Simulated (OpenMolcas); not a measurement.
## Multiconfigurational calculation, with input and output: Ti²⁺

Ti²⁺. Computed at this level: state-averaged CASSCF, active space 2 electrons in the shell 3d, basis ANO-RCC-MB, DKH3 scalar Hamiltonian, spin-orbit coupling by RASSI with atomic mean-field integrals (OpenMolcas).

### Input file
```
&GATEWAY
Coord
1

Ti 0.0 0.0 0.0
Basis=ANO-RCC-MB
Group=XYZ
NoMove
AngMom=0.0 0.0 0.0
AMFI
&SEWARD
Relativistic=R03O02
&RASSCF
FileOrb=start.orb
Symmetry=1
Spin=3
nActEl=2 0 0
Inactive=3 6
Ras2=5 0
CIRoot=10 10 1
SDav=10
CIMx=300
Iter=120 100
PrWF=0.3
OrbListing=Nothing
MaxOrb=0
Atom
>>> COPY $Project.JobIph JOB001
&RASSCF
FileOrb=start.orb
Symmetry=1
Spin=1
nActEl=2 0 0
Inactive=3 6
Ras2=5 0
CIRoot=15 15 1
SDav=15
CIMx=300
Iter=120 100
PrWF=0.3
OrbListing=Nothing
MaxOrb=0
Atom
>>> COPY $Project.JobIph JOB002
&RASSI
NrOfJobIphs=2 10 15
1 2 3 4 5 6 7 8 9 10
1 2 3 4 5 6 7 8 9 10 11 12 13 14 15
IphNames
JOB001
JOB002
EJob
SpinOrbit
DIPRint=1.0
SOCoupling=1000.0
Subsets=2
MEES
Property=10
'ANGMOM' 1 'ANGMOM' 2 'ANGMOM' 3 'MLTPL  1' 1 'MLTPL  1' 2 'MLTPL  1' 3
'AMFI' 1 'AMFI' 2 'AMFI' 3 'MLTPL  2' 6
SOProperty=3
'ANGMOM' 1 'ANGMOM' 2 'ANGMOM' 3
```

The file start.orb holds starting orbitals from an earlier step. A driver script formed the levels outside the program, from RASSI's spin-orbit matrix and the active-space energies, averaged over the components of each term or state.

Run as:
```bash
OMP_NUM_THREADS=1 MOLCAS_MEM=2252 MOLCAS_PROJECT=a pymolcas a.inp > a.log  # once for each step of the input, in one work folder
```

### Output (extracts)
```
--- SEWARD ---
Basis set label: TI.ANO-RCC...4S3P1D.

      Electronic valence basis set:
      ------------------
      Associated Effective Charge  22.000000 au
      Associated Actual Charge     22.000000 au
      Nuclear Model: Point charge

      Shell  nPrim  nBasis  Cartesian Spherical Contaminant
         s      21       4        X
         p      15       3        X
         d      10       1                 X
Relativistic=R03O02
                  Relativistic Douglas-Kroll-Hess integrals:
                    - DKH order of Hamiltonian: 3
                    - DKH order of Properties : 2
--- RASSCF ---
Wave function specifications:
      -----------------------------

      Number of closed shell electrons          18
      Number of electrons in active shells       2
      Max number of holes in RAS1 space          0
      Max nr of electrons in RAS3 space          0
      Number of inactive orbitals                9
      Number of active orbitals                  5
      Number of secondary orbitals               4
      Spin quantum number                      1.0
      State symmetry                             1
Orbital specifications:
      -----------------------

      Symmetry species                           1   2
                                                ag  au
      Frozen orbitals                            0   0
      Inactive orbitals                          3   6
      Active orbitals                            5   0
      RAS1 orbitals                              0   0
      RAS2 orbitals                              5   0
      RAS3 orbitals                              0   0
      Secondary orbitals                         1   3
      Deleted orbitals                           0   0
      Number of basis functions                  9   9
      Number of CSFs                            10
      Number of root(s) required                10
      Iter CI   SX   CI       RASSCF       Energy    max ROT     max BLB   max BLB  Level Ln srch  Step   QN
          iter iter root      energy       change     param      element    value   shift minimum  type update
 Nr of preliminary CI iterations:   1
        1   1    1    0  -852.03655460    0.00E+00   0.00E+00    3   9 1 -3.32E-09   0.00   0.00    SX    NO
        2   1    1    0  -852.03655460   -7.96E-13   0.00E+00    3   9 1 -3.32E-09   0.00   0.00    SX    NO
        3   1    1    0  -852.03655460    2.27E-13   0.00E+00    3   9 1 -3.32E-09   0.00   0.00    SX    NO
        4   1    1    0  -852.03655460   -2.27E-13   0.00E+00    3   9 1 -3.32E-09   0.00   0.00    SX    NO
      Convergence after  4 iterations
        5   1    1    0  -852.03655460    0.00E+00   0.00E+00    3   9 1 -3.32E-09   0.00   0.00    SX    NO
      Natural orbitals and occupation numbers for root  1
      sym 1:  -0.000000   0.182514   0.817486   0.817486   0.182514
      Natural orbitals and occupation numbers for root  2
      sym 1:   0.656113   0.343887   0.656113  -0.000000   0.343887
      Natural orbitals and occupation numbers for root  3
      sym 1:   0.000000   0.073448   0.926552   0.073448   0.926552
::    RASSCF root number  1 Total energy:   -852.05279141
::    RASSCF root number  2 Total energy:   -852.05279141
::    RASSCF root number  3 Total energy:   -852.05279141
::    RASSCF root number  4 Total energy:   -852.05279141
::    RASSCF root number  5 Total energy:   -852.05279141
::    RASSCF root number  6 Total energy:   -852.05279141
::    RASSCF root number  7 Total energy:   -852.05279141
::    RASSCF root number  8 Total energy:   -851.99866871
::    RASSCF root number  9 Total energy:   -851.99866871
::    RASSCF root number 10 Total energy:   -851.99866871
--- RASSCF ---
Wave function specifications:
      -----------------------------

      Number of closed shell electrons          18
      Number of electrons in active shells       2
      Max number of holes in RAS1 space          0
      Max nr of electrons in RAS3 space          0
      Number of inactive orbitals                9
      Number of active orbitals                  5
      Number of secondary orbitals               4
      Spin quantum number                      0.0
      State symmetry                             1
Orbital specifications:
      -----------------------

      Symmetry species                           1   2
                                                ag  au
      Frozen orbitals                            0   0
      Inactive orbitals                          3   6
      Active orbitals                            5   0
      RAS1 orbitals                              0   0
      RAS2 orbitals                              5   0
      RAS3 orbitals                              0   0
      Secondary orbitals                         1   3
      Deleted orbitals                           0   0
      Number of basis functions                  9   9
      Number of CSFs                            15
      Number of root(s) required                15
      Iter CI   SX   CI       RASSCF       Energy    max ROT     max BLB   max BLB  Level Ln srch  Step   QN
          iter iter root      energy       change     param      element    value   shift minimum  type update
 Nr of preliminary CI iterations:   1
        1   1    1    0  -851.98474327    0.00E+00   0.00E+00    3   9 1 -3.32E-09   0.00   0.00    SX    NO
        2   1    1    0  -851.98474327   -1.25E-12   0.00E+00    3   9 1 -3.32E-09   0.00   0.00    SX    NO
        3   1    1    0  -851.98474327    4.55E-13   0.00E+00    3   9 1 -3.32E-09   0.00   0.00    SX    NO
        4   1    1    0  -851.98474327   -4.55E-13   0.00E+00    3   9 1 -3.32E-09   0.00   0.00    SX    NO
      Convergence after  4 iterations
        5   1    1    0  -851.98474327   -2.27E-13   0.00E+00    3   9 1 -3.32E-09   0.00   0.00    SX    NO
      Natural orbitals and occupation numbers for root  1
      sym 1:   0.571429   0.384244   0.468707   0.571429   0.004192
      Natural orbitals and occupation numbers for root  2
      sym 1:   0.565283   0.196974   0.094886   0.571429   0.571429
      Natural orbitals and occupation numbers for root  3
      sym 1:   0.390723   0.571429   0.463328   0.003092   0.571429
::    RASSCF root number  1 Total energy:   -852.00838170
::    RASSCF root number  2 Total energy:   -852.00838170
::    RASSCF root number  3 Total energy:   -852.00838170
::    RASSCF root number  4 Total energy:   -852.00838170
::    RASSCF root number  5 Total energy:   -852.00838170
::    RASSCF root number  6 Total energy:   -851.98312444
::    RASSCF root number  7 Total energy:   -851.98312444
::    RASSCF root number  8 Total energy:   -851.98312444
::    RASSCF root number  9 Total energy:   -851.98312444
::    RASSCF root number 10 Total energy:   -851.98312444
::    RASSCF root number 11 Total energy:   -851.98312444
::    RASSCF root number 12 Total energy:   -851.98312444
::    RASSCF root number 13 Total energy:   -851.98312444
::    RASSCF root number 14 Total energy:   -851.98312444
::    RASSCF root number 15 Total energy:   -851.88112061
--- RASSI ---
SPIN-FREE ENERGIES:
  (Shifted by EMIN (a.u.) =       -852.0527914118)

 SF State       Relative EMIN(au)   Rel lowest level(eV)    D:o, cm**(-1)      L_eff

     1             0.0000000000        0.0000000000              0.0000         3.0
     2             0.0000000000        0.0000000000              0.0000         3.0
     3             0.0000000000        0.0000000000              0.0000         3.0
     4             0.0000000000        0.0000000000              0.0000         3.0
     5             0.0000000000        0.0000000000              0.0000         3.0
     6             0.0000000000        0.0000000000              0.0000         3.0
     7             0.0000000000        0.0000000000              0.0000         3.0
    11             0.0444097114        1.2084498100           9746.8050         2.0
    12             0.0444097114        1.2084498100           9746.8050         2.0
    13             0.0444097114        1.2084498100           9746.8050         2.0
    14             0.0444097114        1.2084498100           9746.8050         2.0
    15             0.0444097114        1.2084498100           9746.8050         2.0
    10             0.0541227054        1.4727538418          11878.5608         1.0
     8             0.0541227054        1.4727538418          11878.5608         1.0
     9             0.0541227054        1.4727538418          11878.5608         1.0
    16             0.0696669739        1.8957349362          15290.1334         4.0
    17             0.0696669739        1.8957349362          15290.1334         4.0
    18             0.0696669739        1.8957349362          15290.1334         4.0
    19             0.0696669739        1.8957349362          15290.1334         4.0
    20             0.0696669739        1.8957349362          15290.1334         4.0
    21             0.0696669739        1.8957349362          15290.1334         4.0
    22             0.0696669739        1.8957349362          15290.1334         4.0
    23             0.0696669739        1.8957349362          15290.1334         4.0
    24             0.0696669739        1.8957349362          15290.1334         4.0
    25             0.1716708015        4.6714004876          37677.3859         0.0
     Dipole printing threshold changed to   1.00000000E+00
Eigenvalues of complex Hamiltonian:
   -----------------------------------
  (Shifted by EMIN (a.u.) =       -852.0527914118)

 SO State       Relative EMIN(au)   Rel lowest level(eV)    D:o, cm**(-1)     J-value

     1            -0.0010118822        0.0000000000              0.0000         1.1
     2            -0.0010118822        0.0000000000              0.0000         1.4
     3            -0.0010118822        0.0000000000              0.0000         1.7
     4            -0.0010118822        0.0000000000              0.0000         1.7
     5            -0.0010118822        0.0000000000              0.0000         1.8
     6            -0.0002496760        0.0207406871            167.2849         1.4
     7            -0.0002496760        0.0207406871            167.2849         2.4
     8            -0.0002496760        0.0207406871            167.2849         2.5
     9            -0.0002496760        0.0207406871            167.2849         2.7
    10            -0.0002496760        0.0207406871            167.2849         2.1
    11            -0.0002496760        0.0207406871            167.2849         2.7
    12            -0.0002496760        0.0207406871            167.2849         2.6
    13             0.0007454102        0.0478183620            385.6811         2.1
    14             0.0007454102        0.0478183620            385.6811         3.5
    15             0.0007454102        0.0478183620            385.6811         2.2
    16             0.0007454102        0.0478183620            385.6811         3.2
    17             0.0007454102        0.0478183620            385.6811         3.7
    18             0.0007454102        0.0478183620            385.6811         3.1
    19             0.0007454102        0.0478183620            385.6811         3.5
    20             0.0007454102        0.0478183620            385.6811         3.4
    21             0.0007454102        0.0478183620            385.6811         3.5
    22             0.0443705475        1.2349188251           9960.2920         1.8
    23             0.0443705475        1.2349188251           9960.2920         1.1
    24             0.0443705475        1.2349188251           9960.2920         1.7
    25             0.0443705475        1.2349188251           9960.2920         1.8
    26             0.0443705475        1.2349188251           9960.2920         1.3
    27             0.0536106809        1.4863556622          11988.2669        -0.0
    28             0.0538730294        1.4934945289          12045.8457         0.6
    29             0.0538730294        1.4934945289          12045.8457         0.6
    30             0.0538730294        1.4934945289          12045.8457         1.0
    31             0.0544247234        1.5085068880          12166.9286         1.8
    32             0.0544247234        1.5085068880          12166.9286         2.0
    33             0.0544247234        1.5085068880          12166.9286         1.7
    34             0.0544247234        1.5085068880          12166.9286         1.1
    35             0.0544247234        1.5085068880          12166.9286         1.1
    36             0.0696705918        1.9233681027          15513.0099         3.3
    37             0.0696705918        1.9233681027          15513.0099         3.5
    38             0.0696705918        1.9233681027          15513.0099         2.7
    39             0.0696705918        1.9233681027          15513.0099         3.8
    40             0.0696705918        1.9233681027          15513.0099         3.6
    41             0.0696705918        1.9233681027          15513.0099         3.4
Weights of the five most important spin-orbit-free states for each spin-orbit state.

 SO State  Total energy (au)           Spin-free states, spin, and weights
 -------------------------------------------------------------------------------------------------------
    1        -0.001012       7 1.0  0.2631    4 1.0  0.2593    3 1.0  0.1427    6 1.0  0.1317    2 1.0  0.0787
    2        -0.001012       3 1.0  0.2100    1 1.0  0.1720    7 1.0  0.1679    4 1.0  0.1592    6 1.0  0.1261
    3        -0.001012       2 1.0  0.3292    4 1.0  0.1717    7 1.0  0.1322    3 1.0  0.1197    1 1.0  0.1053
    4        -0.001012       1 1.0  0.2588    2 1.0  0.1890    5 1.0  0.1777    4 1.0  0.1164    3 1.0  0.1045
    5        -0.001012       5 1.0  0.3216    6 1.0  0.3201    3 1.0  0.1371    1 1.0  0.1267    7 1.0  0.0639
    6        -0.000250       7 1.0  0.5343    3 1.0  0.1434    6 1.0  0.1031    2 1.0  0.0888    5 1.0  0.0836
    7        -0.000250       2 1.0  0.4853    4 1.0  0.1936    3 1.0  0.1344    7 1.0  0.0937    6 1.0  0.0431
    8        -0.000250       7 1.0  0.2206    6 1.0  0.1893    5 1.0  0.1727    3 1.0  0.1667    1 1.0  0.1158
    9        -0.000250       6 1.0  0.4649    1 1.0  0.3161    2 1.0  0.0895    3 1.0  0.0612    4 1.0  0.0255
   10        -0.000250       4 1.0  0.4180    1 1.0  0.2107    3 1.0  0.1341    2 1.0  0.1252    6 1.0  0.0531
   11        -0.000250       5 1.0  0.6099    3 1.0  0.2118    1 1.0  0.0705    4 1.0  0.0507    2 1.0  0.0430
   12        -0.000250       1 1.0  0.2411    4 1.0  0.2197    3 1.0  0.1484    6 1.0  0.1406    7 1.0  0.1138
```

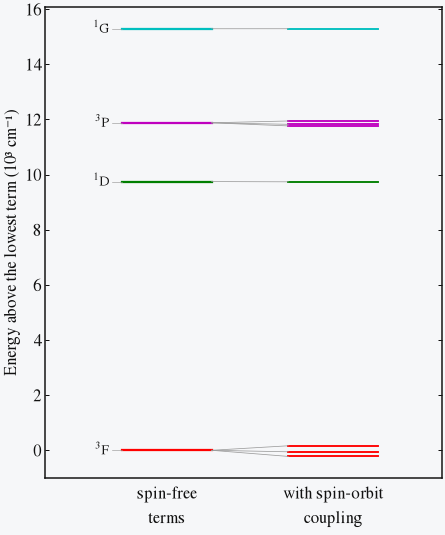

Figure 1. Terms of Ti²⁺ without and with spin-orbit coupling; the J values are left off. ³F (at 0) splits over 386 cm⁻¹ into J = 2, 3, 4 from the bottom up (normal); ¹D (at 9,750 cm⁻¹) gives the one level J = 2; ³P (at 11,900 cm⁻¹) splits over 179 cm⁻¹ into J = 0, 1, 2 from the bottom up (normal); ¹G (at 15,300 cm⁻¹) gives the one level J = 4. The ground level lies 222 cm⁻¹ below the lowest term.

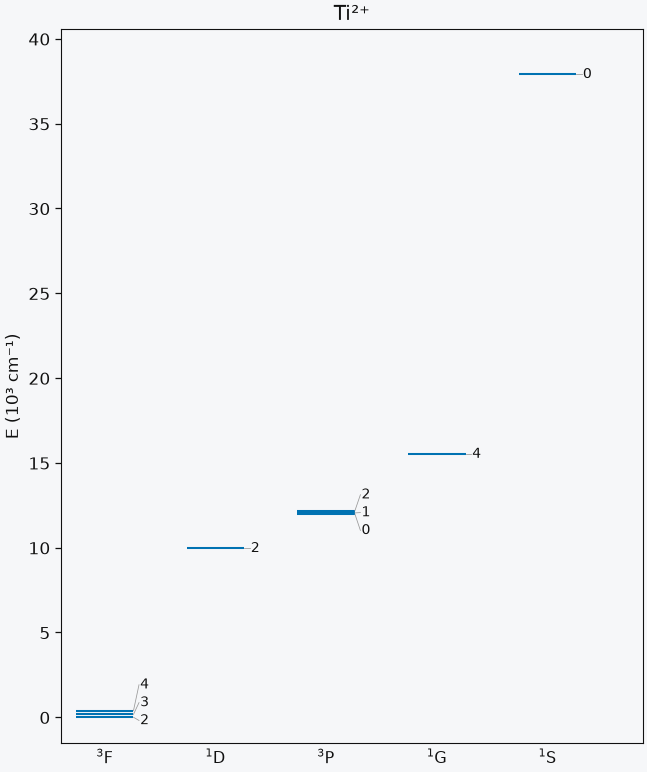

Figure 2. Level diagram of Ti III (Ti²⁺). The lowest level is 3d² ³F₂. The first excited level, 3d² ³F₃, lies at 167 cm⁻¹. The ground term spreads over 386 cm⁻¹ in the order J = 2, 3, 4, a normal multiplet. All levels drawn have even parity, so no electric dipole line joins them. The leading LS term holds 100 % of a level on average. The ground level has g = 0.666. Spin-orbit coupling puts the ground level 222 cm⁻¹ below the lowest spin-free term.

```tsv
Configuration	Level	E (cm⁻¹)	Landé g
3d²	³F₂	0	0.666
3d²	³F₃	167	1.084
3d²	³F₄	386	1.251
3d²	¹D₂	9,960	1.003
3d²	³P₀	11,990	–
3d²	³P₁	12,050	1.501
3d²	³P₂	12,170	1.499
3d²	¹G₄	15,510	1.000
3d²	¹S₀	37,900	–
```

### Key numbers

| quantity | value |
| --- | --- |
| outcome | converged |
| lowest level | 3d² ³F₂ |
| first excited level | 3d² ³F₃, 167 cm⁻¹ (measured: 185) |
| energy of the lowest spin-free term | −852.05279 hartree |
| energy of the lowest spin-orbit level | −852.05380 hartree |
| largest spread among components of a term | 0.0 cm⁻¹ |
| hardware | 1 thread of Arm Neoverse V2, 24 GiB of memory available, shared host |
| wall time | 8.8 s |

### Remarks

Without dynamic correlation the splittings between terms come out too large, often by 20 to 50 %. Limits: only configurations of the active space are included.
